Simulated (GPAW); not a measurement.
**Angle-resolved view of monolayer T-ZrS2, strain +5 %**

How far below the vacuum do the levels of monolayer T-ZrS2, strain +5 % lie, and where along the normal do they sit?

Main program and level: GPAW 26.7.0; DFT, PBEsol, PAW datasets of GPAW, plane waves, scalar-relativistic.

## 1. Set-up

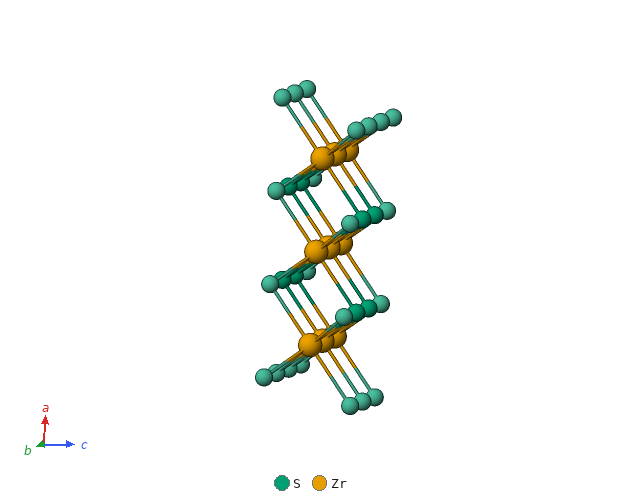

Start, viewed from the side, with the c axis across the page; sulfur teal, zirconium orange. 2×2×1 cells are drawn. Some periodic images of atoms are drawn too.

The cell holds 3 atoms: 2 S and 1 Zr. Cell: a = 3.811 Å, b = 3.811 Å, c = 17.916 Å, α = 90.0°, β = 90.0°, γ = 120.0°. It derives from ZrS2. How the cell was made: sheets cut from a layered crystal; 1 sheet; biaxial strain (%): 5. Regions: L1, 1 atom (1 S); L2, 1 atom (1 Zr); L3, 1 atom (1 S). Vacuum lies along c.

Structure file:

```xyz
3
Lattice="3.8115 0.0000 0.0000 -1.9057 3.3009 0.0000 0.0000 0.0000 17.9156" Properties=species:S:1:pos:R:3
S     0.0000    2.2006   10.4156
Zr    0.0000    0.0000    8.9578
S     1.9057    1.1003    7.5000
```

## 2. Relaxation

The cut or typed positions aren't at rest, and spectra shift with geometry, so the relaxation comes first.

The input, run.py:

```python
import json
import numpy as np
from ase import Atoms
from ase.parallel import paropen
from gpaw import GPAW, PW, FermiDirac, Mixer, MixerDif, setup_paths
from ase.constraints import FixAtoms
from ase.optimize import BFGS

setup_paths.insert(0, '.')
atoms = Atoms(['S', 'Zr', 'S'],
              cell=[[3.811499, 0.0, 0.0], [-1.905749, 3.300855, 0.0], [0.0, 0.0, 17.91564]],
              scaled_positions=[[0.333333, 0.666667, 0.581371], [0.0, 0.0, 0.5], [0.666667, 0.333333, 0.418629]],
              pbc=(True, True, True))
params = dict(mode=PW(420),
              xc='PBEsol',
              kpts={'size': (6, 6, 1), 'gamma': True},
              occupations=FermiDirac(0.02),
              nbands=-8,
              maxiter=200,
              txt='gs.txt',
              mixer=Mixer(0.05, 8, 80))
atoms.calc = calc = GPAW(**params)
opt = BFGS(atoms, trajectory='relax.traj', logfile='relax.log')
done = opt.run(fmax=0.03, steps=45)
atoms.get_potential_energy()
ef = calc.get_fermi_level()
nk, ns = len(calc.get_ibz_k_points()), calc.get_number_of_spins()
out = dict(free=atoms.get_potential_energy(force_consistent=True), ef=ef, nel=calc.get_number_of_electrons(), cell=atoms.cell[:], frac=atoms.get_scaled_positions(wrap=False),
           eig=[[calc.get_eigenvalues(k, s) for k in range(nk)] for s in range(ns)], forces=atoms.get_forces(apply_constraint=False), done=bool(done))
out['v'] = calc.get_electrostatic_potential().mean(axis=(0, 1))
with paropen('out.json', 'w') as f:
    json.dump(out, f, default=lambda a: a.tolist())
```

The run is started by

```bash
> gpaw-setup -f PBEsol S > setup.log
> gpaw-setup -f PBEsol Zr > setup.log
> OMP_NUM_THREADS=1 mpirun -n 2 gpaw python run.py > run.log
```

Numbers of over 12 decimals in the logs are rounded to 6 here.

Output:

```text
__  _  _
 | _ |_)|_||  |
 |__||  | ||/\| - 26.7.0

units:  Angstrom and eV
cores:  2
OpenMP: True

Versions:

Paths:
        _gpaw.cpython-312-x86_64-linux-gnu.so

Git-hashes:

OMP_NUM_THREADS: 1

Environment variables:
  GPAW_CPUPY:          False
  GPAW_DEBUG:          False
  GPAW_MPI_BACKEND:    cgpaw
  GPAW_MPI_OPTIONS:    None
  GPAW_NO_C_EXTENSION: False
  GPAW_NO_GPU_MPI:     False
  GPAW_TRACE:          False
  GPAW_USE_GPUS:       False

Input parameters:
  mode=PW(ecut=420.0),
  kpts=MonkhorstPack(size=(6, 6, 1), gamma=True),
  maxiter=200,
  mixer=Pulay(name='pulay', nmaxold=8, beta=0.05, weight=80, sigma=0.015, g_ss=None),
  nbands=-8,
  occupations=Occupations(name='fermi-dirac', width=0.02, fixmagmom=False),
  xc=XC(name='PBEsol')

Diagonalizing LCAO Hamiltonian
Converting LCAO to pw mode

         S

       Zr
             S

Atoms  # Å, Bohr magnetons
|   | symbol |         x |        y |         z |    initial magnetic moments |
|---|--------|-----------|----------|-----------|-----------------------------|
| 0 |      S | -0.000002 | 2.200571 | 10.415634 | ( 0.0000,  0.0000,  0.0000) |
| 1 |     Zr |  0.000000 | 0.000000 |  8.957820 | ( 0.0000,  0.0000,  0.0000) |
| 2 |      S |  1.905752 | 1.100284 |  7.500006 | ( 0.0000,  0.0000,  0.0000) |

Unit cell  # Å
| periodic |         x |        y |         z |   lengths |     angles |
|----------|-----------|----------|-----------|-----------|------------|
|      yes |  3.811499 | 0.000000 |  0.000000 |  3.811499 |  90.000000 |
|      yes | -1.905749 | 3.300855 |  0.000000 |  3.811499 |  90.000000 |
|      yes |  0.000000 | 0.000000 | 17.915640 | 17.915640 | 119.999993 |

Number of symmetries: 2
Symmetry operations  # r_c * U_cc + t_c -> r_c
|   | kind |            matrix            |
|---|------|------------------------------|
| 0 |  E   |  1, 0, 0,  0, 1, 0,  0, 0, 1 |
| 1 |  i   | -1, 0, 0,  0,-1, 0,  0, 0,-1 |

BZ-sampling:
  Number of BZ points: 36
  Number of IBZ points: 20

  Monkhorst-Pack size: [6, 6, 1]
  Monkhorst-Pack shift: [0.083333, 0.083333, 0.0]

K-points  # in reciprocal-cell coordinates
|     |                                coordinates |     weight |
|-----|--------------------------------------------|------------|
|   0 | (  0.00000000,   0.00000000,   0.00000000) | 0.02777778 |
|   1 | (  0.00000000,   0.16666667,   0.00000000) | 0.05555556 |
|   2 | (  0.00000000,   0.33333333,   0.00000000) | 0.05555556 |
|   3 | (  0.00000000,   0.50000000,   0.00000000) | 0.02777778 |
|   4 | (  0.16666667,  -0.33333333,   0.00000000) | 0.05555556 |
|   5 | (  0.16666667,  -0.16666667,   0.00000000) | 0.05555556 |
|   6 | (  0.16666667,   0.00000000,   0.00000000) | 0.05555556 |
|   7 | (  0.16666667,   0.16666667,   0.00000000) | 0.05555556 |
|   8 | (  0.16666667,   0.33333333,   0.00000000) | 0.05555556 |
|   9 | (  0.16666667,   0.50000000,   0.00000000) | 0.05555556 |
| ... |                                            |            |
|  19 | (  0.50000000,   0.50000000,   0.00000000) | 0.02777778 |

Plane wave coefficients: 4445
Cutoff: 420.0 eV

Spin-components: 1 (collinear spins)
Bands:           20
Projectors:      16
Spin-degeneracy: 2
Datatype:        complex128

  Storage: CPU
  Wave functions: 28_256_000 bytes (14_128_000 per core)
  Projectors: 32_494_400 bytes (16_247_200 per core)

Parallelization:
  kpt:    2
  domain: 1
  band:   1

Density:
  Valence electrons: 24.0
  Components: 1
  Grid points: [20 20 90]
  Charge: 0.0  # |e|

Potential:
  Grid points: [20 20 90]

species:
  S:
    name:    Sulfur
    Z:       16.0
    valence: 6
    core:    10
    charge:  0.0  # [|e|]
    compensation charges:
      type: gauss
      rc: 0.24  # [Å]
      lmax: 2
    cutoffs:
      filter: 1.77  # [Å]
      core: 1.66  # [Å]
    projectors
    | kind |    occ | energy [eV] | rcut [Å] |
    |------|--------|-------------|----------|
    |   3s |  2.000 |     -17.192 |    0.974 |
    |   3p |  4.000 |      -6.978 |    0.979 |
    |    s |        |      10.020 |    0.974 |
    |    p |        |      20.234 |    0.979 |
    |    d |        |       0.000 |    0.900 |

    Using partial waves for S as LCAO basis

  Zr:
    name:    Zirconium
    Z:       40.0
    valence: 12
    core:    28
    charge:  0.0  # [|e|]
    compensation charges:
      type: gauss
      rc: 0.40  # [Å]
      lmax: 2
    cutoffs:
      filter: 2.39  # [Å]
      core: 1.59  # [Å]
    projectors
    | kind |    occ | energy [eV] | rcut [Å] |
    |------|--------|-------------|----------|
    |   4s |  2.000 |     -54.429 |    1.323 |
    |   5s |  2.000 |      -4.463 |    1.323 |
    |   4p |  6.000 |     -32.434 |    1.334 |
    |   5p |  0.000 |      -1.454 |    1.334 |
    |   4d |  2.000 |      -3.613 |    1.244 |
    |    d |        |      23.598 |    1.244 |

    Using partial waves for Zr as LCAO basis

Reference energy: -119518.249540  # eV

eigensolver:
  PPCG
  Converge bands: occupied
  niter=2

density mixing:
  Pulay-Mixer
  Linear mixing parameters: 0.05
  Old densities: 8
  Fourier metric: weight=80, sigma=0.015

occupation numbers:
  Fermi-Dirac:
    width: 0.0200  # eV

poisson solver:
  ecut: 3360.0  # eV

xc functional:
  name: PBEsol with 2 nearest neighbor stencil

Initialization done in: 2.999 s

convergence criteria:
- Maximum [total energy] change in last 3 cyles: 0.0005 eV / valence electron
- Maximum integral of absolute [dens]ity change: 0.0001 electrons / valence electron
- Maximum integral of absolute [eigenst]ate change: 4e-08 eV^2 / valence electron
maximum number of iterations: 200

SCF iterations
|iter     |     time |      energy | eigst |  dens |
|---------|----------|-------------|-------|-------|
|iter:   1|          |  -21.926842 | +0.28 |       |
|iter:   2|          |  -21.721531 | -1.43 | -1.01 |
|iter:   3|          |  -21.134231 | -1.20 | -1.07 |
|iter:   4|          |  -21.100053 | -2.41 | -1.35 |
|iter:   5|          |  -21.066977 | -1.99 | -1.42 |
|iter:   6|          |  -21.064141 | -2.86 | -1.70 |
|iter:   7|          |  -21.064750c| -3.63 | -2.14 |
|iter:   8|          |  -21.064724c| -4.90 | -2.83 |
|iter:   9|          |  -21.064566c| -4.86 | -2.85 |
|iter:  10|          |  -21.064542c| -5.02 | -3.23 |
|iter:  11|          |  -21.064541c| -6.27 | -3.50 |
|iter:  12|          |  -21.064543c| -6.49 | -3.59 |
|iter:  13|          |  -21.064543c| -7.57c| -4.28c|

Converged in 13 steps
SCF loop duration: 14.795 s (1.138 s/step)
Energy contributions relative to reference atoms: (reference = -119518.249540)

Energy contributions:
  Kinetic:           4.239006
[...]
|iter:   9|          |  -21.087767c| -6.96 | -4.16c|
|iter:  10|          |  -21.087767c| -7.87c| -4.23c|

Converged in 10 steps
SCF loop duration: 11.155 s (1.115 s/step)
Energy contributions relative to reference atoms: (reference = -119518.249540)

Energy contributions:
  Kinetic:           5.160022
  Coulomb:         -11.056844
  Zero:              0.282810
  External:          0.000000
  Xc:              -15.473755
  Entropy:          -0.000000
  Spinorbit:         0.000000
  ----------------------------
  Free energy:     -21.087767
  Extrapolated:    -21.087767

dipole moment: (-6.970387, -12.073062, -0.000044)  # |e|*Ang

Fermi level: -2.414
Eigenvalues  # (at kpt = [0.000, 0.000, 0.000])
| band index |      eig [eV] | occ [0-2] |
|------------|---------------|-----------|
[...]
|        ... |               |           |
[...]
Gap: 1.306 eV
Transition (v -> c):
  (s=0, k=0, n=11, [0.00, 0.00, 0.00]) -> (s=0, k=19, n=12, [0.50, 0.50, 0.00])
Direct/indirect transitions are different
Direct gap: 1.626 eV
Transition at: (s=0, k=0, n=11, [0.00, 0.00, 0.00])

Forces  # eV/Ang
|        x |        y |        z |
|----------|----------|----------|
|  0.00001 |  0.00001 | -0.81546 |  # S    0
|  0.00000 |  0.00000 |  0.00000 |  # Zr   1
| -0.00001 | -0.00001 |  0.81546 |  # S    2

Force computation time: 0.118  # s

         S

       Zr
             S

Atoms  # Å, Bohr magnetons
|   | symbol |         x |         y |         z |    initial magnetic moments |
|---|--------|-----------|-----------|-----------|-----------------------------|
| 0 |      S | -0.000000 |  2.200572 | 10.304337 | ( 0.0000,  0.0000,  0.0000) |
| 1 |     Zr |  0.000000 | -0.000000 |  8.957820 | ( 0.0000,  0.0000,  0.0000) |
| 2 |      S |  1.905750 |  1.100283 |  7.611303 | ( 0.0000,  0.0000,  0.0000) |

Unit cell  # Å
| periodic |         x |        y |         z |   lengths |     angles |
|----------|-----------|----------|-----------|-----------|------------|
|      yes |  3.811499 | 0.000000 |  0.000000 |  3.811499 |  90.000000 |
|      yes | -1.905749 | 3.300855 |  0.000000 |  3.811499 |  90.000000 |
|      yes |  0.000000 | 0.000000 | 17.915640 | 17.915640 | 119.999993 |

Initialization done in: 0.379 s

convergence criteria:
- Maximum [total energy] change in last 3 cyles: 0.0005 eV / valence electron
- Maximum integral of absolute [dens]ity change: 0.0001 electrons / valence electron
- Maximum integral of absolute [eigenst]ate change: 4e-08 eV^2 / valence electron
maximum number of iterations: 200

SCF iterations
|iter     |     time |      energy | eigst |  dens |
|---------|----------|-------------|-------|-------|
|iter:   1|          |  -21.578577 | -1.08 |       |
|iter:   2|          |  -21.488298 | -2.55 | -1.50 |
|iter:   3|          |  -21.229149 | -1.26 | -1.58 |
|iter:   4|          |  -21.213986 | -3.12 | -1.94 |
|iter:   5|          |  -21.173280 | -2.72 | -2.11 |
|iter:   6|          |  -21.161875 | -3.32 | -2.19 |
|iter:   7|          |  -21.160750 | -3.67 | -2.40 |
|iter:   8|          |  -21.160347c| -4.58 | -2.63 |
|iter:   9|          |  -21.160284c| -4.70 | -3.01 |
|iter:  10|          |  -21.160272c| -5.71 | -3.42 |
|iter:  11|          |  -21.160270c| -6.48 | -3.84 |
|iter:  12|          |  -21.160270c| -7.44c| -4.16c|

Converged in 12 steps
SCF loop duration: 14.133 s (1.178 s/step)
Energy contributions relative to reference atoms: (reference = -119518.249540)

Energy contributions:
  Kinetic:          12.404481
  Coulomb:         -16.820191
  Zero:              0.266479
  External:          0.000000
  Xc:              -17.011039
  Entropy:          -0.000000
  Spinorbit:         0.000000
  ----------------------------
  Free energy:     -21.160270
  Extrapolated:    -21.160270

dipole moment: (-6.968287, -12.069424, -0.000244)  # |e|*Ang

Fermi level: -2.107
Eigenvalues  # (at kpt = [0.000, 0.000, 0.000])
| band index |      eig [eV] | occ [0-2] |
|------------|---------------|-----------|
[...]
|        ... |               |           |
[...]
Gap: 1.585 eV
Transition (v -> c):
  (s=0, k=0, n=11, [0.00, 0.00, 0.00]) -> (s=0, k=19, n=12, [0.50, 0.50, 0.00])
Direct/indirect transitions are different
Direct gap: 1.652 eV
Transition at: (s=0, k=0, n=11, [0.00, 0.00, 0.00])

Forces  # eV/Ang
|        x |        y |        z |
|----------|----------|----------|
|  0.00000 | -0.00001 |  0.08765 |  # S    0
|  0.00000 |  0.00000 |  0.00000 |  # Zr   1
| -0.00000 |  0.00001 | -0.08765 |  # S    2

Force computation time: 0.101  # s

         S

       Zr
             S

Atoms  # Å, Bohr magnetons
|   | symbol |         x |         y |         z |    initial magnetic moments |
|---|--------|-----------|-----------|-----------|-----------------------------|
| 0 |      S | -0.000000 |  2.200572 | 10.313856 | ( 0.0000,  0.0000,  0.0000) |
| 1 |     Zr |  0.000000 | -0.000000 |  8.957820 | ( 0.0000,  0.0000,  0.0000) |
| 2 |      S |  1.905750 |  1.100283 |  7.601784 | ( 0.0000,  0.0000,  0.0000) |

Unit cell  # Å
| periodic |         x |        y |         z |   lengths |     angles |
|----------|-----------|----------|-----------|-----------|------------|
|      yes |  3.811499 | 0.000000 |  0.000000 |  3.811499 |  90.000000 |
|      yes | -1.905749 | 3.300855 |  0.000000 |  3.811499 |  90.000000 |
|      yes |  0.000000 | 0.000000 | 17.915640 | 17.915640 | 119.999993 |

Initialization done in: 0.282 s

convergence criteria:
- Maximum [total energy] change in last 3 cyles: 0.0005 eV / valence electron
- Maximum integral of absolute [dens]ity change: 0.0001 electrons / valence electron
- Maximum integral of absolute [eigenst]ate change: 4e-08 eV^2 / valence electron
maximum number of iterations: 200

SCF iterations
|iter     |     time |      energy | eigst |  dens |
|---------|----------|-------------|-------|-------|
|iter:   1|          |  -21.164717c| -2.97 |       |
|iter:   2|          |  -21.163960c| -4.67 | -2.53 |
|iter:   3|          |  -21.161753c| -3.39 | -2.61 |
|iter:   4|          |  -21.161629c| -5.15 | -2.97 |
|iter:   5|          |  -21.161247c| -4.63 | -3.15 |
|iter:   6|          |  -21.161190c| -4.66 | -3.18 |
|iter:   7|          |  -21.161147c| -5.44 | -3.32 |
|iter:   8|          |  -21.161145c| -6.04 | -3.71 |
|iter:   9|          |  -21.161145c| -7.12 | -4.24c|
|iter:  10|          |  -21.161145c| -8.18c| -4.46c|

Converged in 10 steps
SCF loop duration: 11.179 s (1.118 s/step)
Energy contributions relative to reference atoms: (reference = -119518.249540)

Energy contributions:
  Kinetic:          11.668908
  Coulomb:         -16.239784
  Zero:              0.268157
  External:          0.000000
  Xc:              -16.858426
  Entropy:          -0.000000
  Spinorbit:         0.000000
  ----------------------------
  Free energy:     -21.161145
  Extrapolated:    -21.161145

dipole moment: (-6.968429, -12.069670, 0.000054)  # |e|*Ang

Fermi level: -2.247
Eigenvalues  # (at kpt = [0.000, 0.000, 0.000])
| band index |      eig [eV] | occ [0-2] |
|------------|---------------|-----------|
[...]
|        ... |               |           |
[...]
|         12 |        -1.538 |     0.000 |
|         13 |        -1.538 |     0.000 |
|         14 |        -0.300 |     0.000 |
|         15 |         2.317 |     0.000 |
|         16 |         2.317 |     0.000 |
|         17 |         2.436 |     0.000 |
|         18 |         2.884 |     0.000 |
|         19 |         3.240 |     0.000 |

Gap: 1.558 eV
Transition (v -> c):
  (s=0, k=0, n=11, [0.00, 0.00, 0.00]) -> (s=0, k=19, n=12, [0.50, 0.50, 0.00])
Direct/indirect transitions are different
Direct gap: 1.651 eV
Transition at: (s=0, k=0, n=11, [0.00, 0.00, 0.00])

Forces  # eV/Ang
|        x |        y |        z |
|----------|----------|----------|
|  0.00000 | -0.00000 | -0.00692 |  # S    0
|  0.00000 |  0.00000 |  0.00000 |  # Zr   1
| -0.00000 |  0.00000 |  0.00692 |  # S    2

Force computation time: 0.103  # s
```

Elapsed: 58 s, on 2 MPI ranks of Intel Xeon at 2.80GHz (Skylake/Cascade Lake), shared host; 1.9 min of CPU time.

Relaxation path:

| step | energy less that of the first step (eV) | largest force (eV/Å) |
| --- | --- | --- |
| 1 | 0.0000 | 0.9254 |
| 2 | -0.0232 | 0.8155 |
| 3 | -0.0957 | 0.0877 |
| 4 | -0.0966 | 0.0069 |

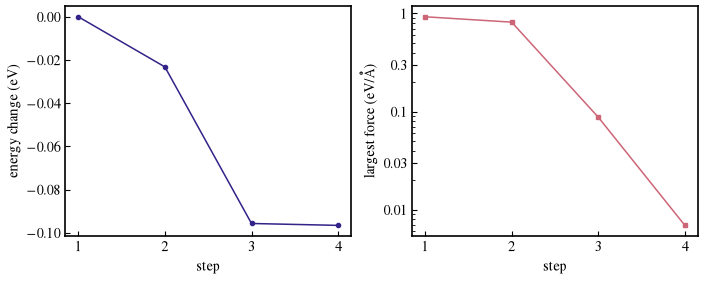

Energy and largest force along the relaxation.

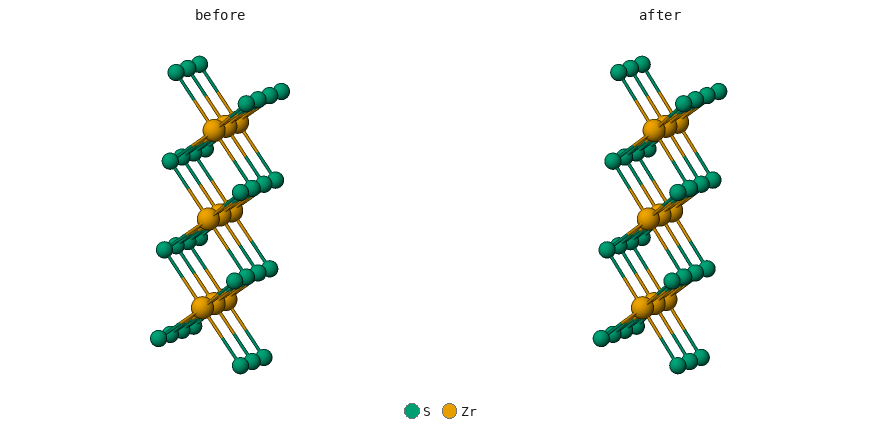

Before and after, at one scale.

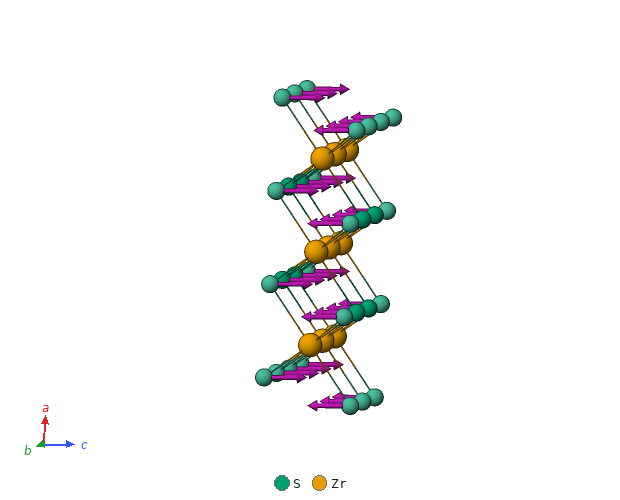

Displacements in the relaxation, exaggerated; the longest in the cell stands for 0.10 Å. 2×2×1 cells are drawn. Some periodic images of atoms are drawn too.

The atoms that moved most (Å):

| atom | dx | dy | dz | length |
| --- | --- | --- | --- | --- |
| S1 | 0.000 | 0.000 | -0.102 | 0.102 |
| S3 | 0.000 | 0.000 | 0.102 | 0.102 |

The relaxed structure:

```xyz
3
Lattice="3.8115 0.0000 0.0000 -1.9057 3.3009 0.0000 0.0000 0.0000 17.9156" Properties=species:S:1:pos:R:3
S     0.0000    2.2006   10.3139
Zr    0.0000    0.0000    8.9578
S     1.9058    1.1003    7.6018
```

Numbers from this step:

* free energy: -21.16 eV
* Fermi energy: -2.247 eV
* gap on the k-mesh: 1.558 eV
* ionisation potential, upper face: 6.652 eV
* upper vacuum level less the lowest empty level (Kohn–Sham affinity): 5.094 eV
* ionisation potential, lower face: 6.652 eV

The relaxation ends 32 meV an atom lower, with a reported largest force of 0.0069 eV/Å.

(Continued in part 2 of 2.)

[Logs are printed without paths, hosts, clocks, repeated set-up lines and the standing remarks that a program may print on its own settings, such as how far it seeks lower states.]

[Hosts, paths, dates, database ids (printed as entryN), source tags and the programs' standing remarks are cut or masked in the printed files.]

[Maps of the electrostatic potential energy from the unnamed code leave out the sawtooth potential of an applied field or a dipole correction, so their vacuum need not be flat; work functions include it.]
